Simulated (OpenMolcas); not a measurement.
Multiconfigurational calculation for Ni⁴⁺

System: Ni⁴⁺, among 4 point charges of −0.5 e at 2.02 Å, tetrahedron (Td), whose field is part of the energies.
Method: state-averaged SS-CASPT2, IPEA shift 0.25, imaginary shift 0.1 hartree, closed shells 3s 3p correlated, active space 6 electrons in the shell 3d, basis ANO-RCC-VDZP, DKH2 scalar Hamiltonian, spin-orbit coupling by RASSI with atomic mean-field integrals (OpenMolcas).

### The input
```
&GATEWAY
Coord
1

Ni 0.0 0.0 0.0
Basis=ANO-RCC-VDZP
Group=NoSym
NoMove
AngMom=0.0 0.0 0.0
AMFI
XField
4 Angstrom 0
1.166248 1.166248 1.166248 -0.500000
1.166248 -1.166248 -1.166248 -0.500000
-1.166248 1.166248 -1.166248 -0.500000
-1.166248 -1.166248 1.166248 -0.500000
&SEWARD
&RASSCF
FileOrb=start.orb
Symmetry=1
Spin=5
nActEl=6 0 0
Inactive=9
Ras2=5
CIRoot=5 5 1
SDav=5
CIMx=300
Iter=120 100
PrWF=0.3
OrbListing=Nothing
MaxOrb=0
>>> COPY $Project.JobIph JOB001
&RASSCF
FileOrb=start.orb
Symmetry=1
Spin=3
nActEl=6 0 0
Inactive=9
Ras2=5
CIRoot=45 45 1
SDav=45
CIMx=300
Iter=120 100
PrWF=0.3
OrbListing=Nothing
MaxOrb=0
>>> COPY $Project.JobIph JOB002
&RASSCF
FileOrb=start.orb
Symmetry=1
Spin=1
nActEl=6 0 0
Inactive=9
Ras2=5
CIRoot=50 50 1
SDav=50
CIMx=300
Iter=120 100
PrWF=0.3
OrbListing=Nothing
MaxOrb=0
>>> COPY $Project.JobIph JOB003
&RASSI
NrOfJobIphs=3 5 45 50
1 2 3 4 5
1 2 3 4 5 6 7 8 9 10 11 12 13 14 15 16 17 18 19 20 21 22 23 24 25 26 27
28 29 30 31 32 33 34 35 36 37 38 39 40 41 42 43 44 45
1 2 3 4 5 6 7 8 9 10 11 12 13 14 15 16 17 18 19 20 21 22 23 24 25 26 27
28 29 30 31 32 33 34 35 36 37 38 39 40 41 42 43 44 45 46 47 48 49 50
IphNames
JOB001
JOB002
JOB003
EJob
SpinOrbit
DIPRint=1.0
SOCoupling=1000.0
Subsets=2
Property=9
'ANGMOM' 1 'ANGMOM' 2 'ANGMOM' 3 'MLTPL  1' 1 'MLTPL  1' 2 'MLTPL  1' 3
'AMFI' 1 'AMFI' 2 'AMFI' 3
SOProperty=3
'ANGMOM' 1 'ANGMOM' 2 'ANGMOM' 3
>>> COPY JOB001 $Project.JobIph
&CASPT2
Multistate=5 1 2 3 4 5
NoMult
Frozen=5
IPEA=0.25
Imaginary=0.1
MaxIter=60
WThr=0.0 0.3 0.05
PrWF=0.5
NoMix
>>> COPY JOB002 $Project.JobIph
&CASPT2
Multistate=45 1 2 3 4 5 6 7 8 9 10 11 12 13 14 15 16 17 18 19 20 21 22
23 24 25 26 27 28 29 30 31 32 33 34 35 36 37 38 39 40 41 42 43 44 45
NoMult
Frozen=5
IPEA=0.25
Imaginary=0.1
MaxIter=60
WThr=0.0 0.3 0.05
PrWF=0.5
NoMix
>>> COPY JOB003 $Project.JobIph
&CASPT2
Multistate=50 1 2 3 4 5 6 7 8 9 10 11 12 13 14 15 16 17 18 19 20 21 22
23 24 25 26 27 28 29 30 31 32 33 34 35 36 37 38 39 40 41 42 43 44 45 46
47 48 49 50
NoMult
Frozen=5
IPEA=0.25
Imaginary=0.1
MaxIter=60
WThr=0.0 0.3 0.05
PrWF=0.5
NoMix
```

The file start.orb holds starting orbitals from an earlier step. A driver script formed the levels outside the program, from RASSI's spin-orbit matrix and the CASPT2 energies (for multi-state variants, the effective Hamiltonian), averaged over the components of each term or state. The log and the time are those of the CASPT2 step.

Hardware: 1 CPU thread, shared host.

Run as:
```bash
OMP_NUM_THREADS=1 MOLCAS_MEM=1689 MOLCAS_PROJECT=a pymolcas a.inp > a.log  # once for each step of the input, in one work folder
```

### The program's output (extracts)
```
--- CASPT2 ---
Orbital specifications:
      -----------------------

      Symmetry species                           1
                                                 a
      Frozen orbitals                            5
      Inactive orbitals                          4
      Active orbitals                            5
      Secondary orbitals                        20
      Deleted orbitals                           0
      Number of basis functions                 34
Type of calculation                        SS-CASPT2
      Fock operator                              state-specific
      IPEA shift                                 0.25
      Real shift                                 0.00
      Imaginary shift                            0.10
      The input orbitals will be transformed to quasi-canonical
Reference energy:       -1517.0979409180
      E2 (Non-variational):      -0.2937195694
      Shift correction:          -0.0000507284
      E2 (Variational):          -0.2937702977
      Total energy:           -1517.3917112157
      Residual norm:              0.0000004446
      Reference weight:           0.96536
      Contributions to the CASPT2 correlation energy
      Active & Virtual Only:         -0.0839764142
      One Inactive Excited:          -0.1465400446
      Two Inactive Excited:          -0.0632031106
Reference energy:       -1517.0979409180
      E2 (Non-variational):      -0.2937194127
      Shift correction:          -0.0000506973
      E2 (Variational):          -0.2937701100
      Total energy:           -1517.3917110280
      Residual norm:              0.0000004401
      Reference weight:           0.96536
      Contributions to the CASPT2 correlation energy
      Active & Virtual Only:         -0.0839751197
      One Inactive Excited:          -0.1465410367
      Two Inactive Excited:          -0.0632032562
::    CASPT2 Root  1     Total energy:  -1517.39171122
::    CASPT2 Root  2     Total energy:  -1517.39171103
::    CASPT2 Root  3     Total energy:  -1517.39044800
::    CASPT2 Root  4     Total energy:  -1517.39044789
::    CASPT2 Root  5     Total energy:  -1517.39044800
--- CASPT2 ---
Orbital specifications:
      -----------------------

      Symmetry species                           1
                                                 a
      Frozen orbitals                            5
      Inactive orbitals                          4
      Active orbitals                            5
      Secondary orbitals                        20
      Deleted orbitals                           0
      Number of basis functions                 34
Type of calculation                        SS-CASPT2
      Fock operator                              state-specific
      IPEA shift                                 0.25
      Real shift                                 0.00
      Imaginary shift                            0.10
      The input orbitals will be transformed to quasi-canonical
Reference energy:       -1516.9655275636
      E2 (Non-variational):      -0.2971848211
      Shift correction:          -0.0000503607
      E2 (Variational):          -0.2972351818
      Total energy:           -1517.2627627454
      Residual norm:              0.0000001422
      Reference weight:           0.96503
      Contributions to the CASPT2 correlation energy
      Active & Virtual Only:         -0.0827456932
      One Inactive Excited:          -0.1576403947
      Two Inactive Excited:          -0.0567987332
Reference energy:       -1516.9655275636
      E2 (Non-variational):      -0.2971817644
      Shift correction:          -0.0000503657
      E2 (Variational):          -0.2972321300
      Total energy:           -1517.2627596936
      Residual norm:              0.0000001421
      Reference weight:           0.96503
      Contributions to the CASPT2 correlation energy
      Active & Virtual Only:         -0.0827453028
      One Inactive Excited:          -0.1576363610
      Two Inactive Excited:          -0.0568001006
::    CASPT2 Root  1     Total energy:  -1517.26276275
::    CASPT2 Root  2     Total energy:  -1517.26275969
::    CASPT2 Root  3     Total energy:  -1517.26281303
::    CASPT2 Root  4     Total energy:  -1517.26299034
::    CASPT2 Root  5     Total energy:  -1517.26284445
::    CASPT2 Root  6     Total energy:  -1517.26211837
::    CASPT2 Root  7     Total energy:  -1517.26211349
::    CASPT2 Root  8     Total energy:  -1517.26216267
::    CASPT2 Root  9     Total energy:  -1517.26179401
::    CASPT2 Root 10     Total energy:  -1517.26178217
::    CASPT2 Root 11     Total energy:  -1517.26180254
::    CASPT2 Root 12     Total energy:  -1517.26801173
::    CASPT2 Root 13     Total energy:  -1517.26803394
::    CASPT2 Root 14     Total energy:  -1517.26801801
::    CASPT2 Root 15     Total energy:  -1517.25508230
::    CASPT2 Root 16     Total energy:  -1517.25543752
::    CASPT2 Root 17     Total energy:  -1517.25535858
::    CASPT2 Root 18     Total energy:  -1517.25506322
::    CASPT2 Root 19     Total energy:  -1517.25442810
::    CASPT2 Root 20     Total energy:  -1517.25455038
::    CASPT2 Root 21     Total energy:  -1517.25443146
::    CASPT2 Root 22     Total energy:  -1517.23395251
::    CASPT2 Root 23     Total energy:  -1517.23349355
::    CASPT2 Root 24     Total energy:  -1517.23349685
::    CASPT2 Root 25     Total energy:  -1517.23391801
::    CASPT2 Root 26     Total energy:  -1517.23326102
::    CASPT2 Root 27     Total energy:  -1517.23309314
::    CASPT2 Root 28     Total energy:  -1517.23239319
::    CASPT2 Root 29     Total energy:  -1517.23244699
::    CASPT2 Root 30     Total energy:  -1517.23246411
--- CASPT2 ---
Orbital specifications:
      -----------------------

      Symmetry species                           1
                                                 a
      Frozen orbitals                            5
      Inactive orbitals                          4
      Active orbitals                            5
      Secondary orbitals                        20
      Deleted orbitals                           0
      Number of basis functions                 34
Type of calculation                        SS-CASPT2
      Fock operator                              state-specific
      IPEA shift                                 0.25
      Real shift                                 0.00
      Imaginary shift                            0.10
      The input orbitals will be transformed to quasi-canonical
Reference energy:       -1516.8997069864
      E2 (Non-variational):      -0.2972846378
      Shift correction:          -0.0000504406
      E2 (Variational):          -0.2973350784
      Total energy:           -1517.1970420648
      Residual norm:              0.0000001153
      Reference weight:           0.96508
      Contributions to the CASPT2 correlation energy
      Active & Virtual Only:         -0.0818618614
      One Inactive Excited:          -0.1618507577
      Two Inactive Excited:          -0.0535720187
Reference energy:       -1516.8997069864
      E2 (Non-variational):      -0.2972924319
      Shift correction:          -0.0000504344
      E2 (Variational):          -0.2973428663
      Total energy:           -1517.1970498527
      Residual norm:              0.0000001151
      Reference weight:           0.96508
      Contributions to the CASPT2 correlation energy
      Active & Virtual Only:         -0.0818633247
      One Inactive Excited:          -0.1618622997
      Two Inactive Excited:          -0.0535668075
::    CASPT2 Root  1     Total energy:  -1517.19704206
::    CASPT2 Root  2     Total energy:  -1517.19704985
::    CASPT2 Root  3     Total energy:  -1517.19696124
::    CASPT2 Root  4     Total energy:  -1517.19712160
::    CASPT2 Root  5     Total energy:  -1517.19711744
::    CASPT2 Root  6     Total energy:  -1517.19810051
::    CASPT2 Root  7     Total energy:  -1517.19615320
::    CASPT2 Root  8     Total energy:  -1517.19604404
::    CASPT2 Root  9     Total energy:  -1517.19607492
::    CASPT2 Root 10     Total energy:  -1517.19641577
::    CASPT2 Root 11     Total energy:  -1517.19641359
::    CASPT2 Root 12     Total energy:  -1517.19636099
::    CASPT2 Root 13     Total energy:  -1517.19638464
::    CASPT2 Root 14     Total energy:  -1517.19483289
::    CASPT2 Root 15     Total energy:  -1517.19498730
::    CASPT2 Root 16     Total energy:  -1517.19505554
::    CASPT2 Root 17     Total energy:  -1517.19313053
::    CASPT2 Root 18     Total energy:  -1517.19314879
::    CASPT2 Root 19     Total energy:  -1517.19322550
::    CASPT2 Root 20     Total energy:  -1517.19386540
::    CASPT2 Root 21     Total energy:  -1517.19327938
::    CASPT2 Root 22     Total energy:  -1517.19163589
::    CASPT2 Root 23     Total energy:  -1517.17030798
::    CASPT2 Root 24     Total energy:  -1517.16411042
::    CASPT2 Root 25     Total energy:  -1517.16410991
::    CASPT2 Root 26     Total energy:  -1517.16291312
::    CASPT2 Root 27     Total energy:  -1517.16292444
::    CASPT2 Root 28     Total energy:  -1517.16289051
::    CASPT2 Root 29     Total energy:  -1517.11677856
::    CASPT2 Root 30     Total energy:  -1517.11668857
```

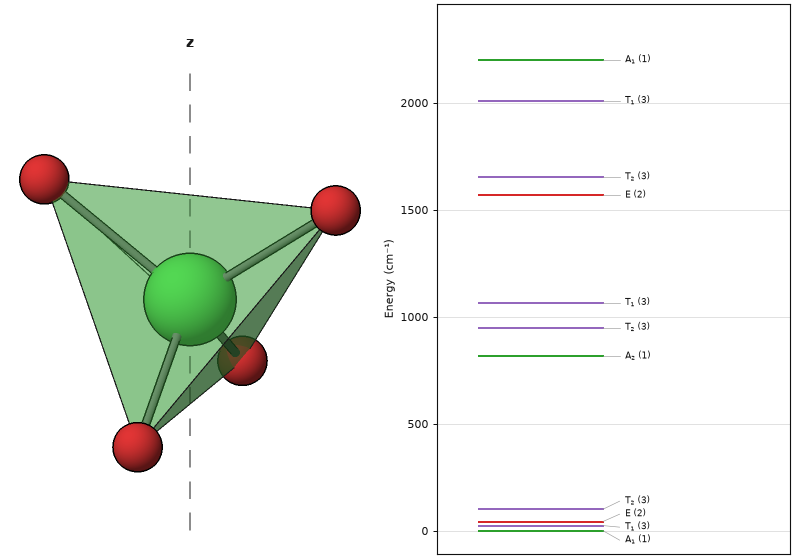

*Ni⁴⁺ (3d⁶) among 4 point charges of −0.5 e at 2.02 Å, arranged as: tetrahedron (Td), with its levels. Labels give the representation in O, Td, D4 or D3 as the site allows (double group for half-integer spin) where it could be assigned and, in brackets, the degeneracy; spin-free states, where drawn, share the zero of the spin-orbit levels.*

The ground level is A₁, non-degenerate, 100 % from states of spin multiplicity 5. The next level lies at 24 cm⁻¹ (T₁).

### Summary

| quantity | value |
| --- | --- |
| outcome | converged |
| energy of the lowest spin-free term | −1517.39171 hartree |
| energy of the lowest spin-orbit level | −1517.39566 hartree |
| CASPT2 correlation energy | −0.2938 hartree |
| largest spread among components of a term | 169.1 cm⁻¹ |
| lowest reference weight | 0.956 |
| wall time | 8.9 s |

### Notes

The components of ¹T1, which symmetry makes degenerate, are split by 169 cm⁻¹ in CASPT2, and those of 8 more by over 50 cm⁻¹. This is an artefact; the levels of such states rest on averages and are uncertain by about as much. Limits: point charges lack covalency, field too small at true ligand charges.
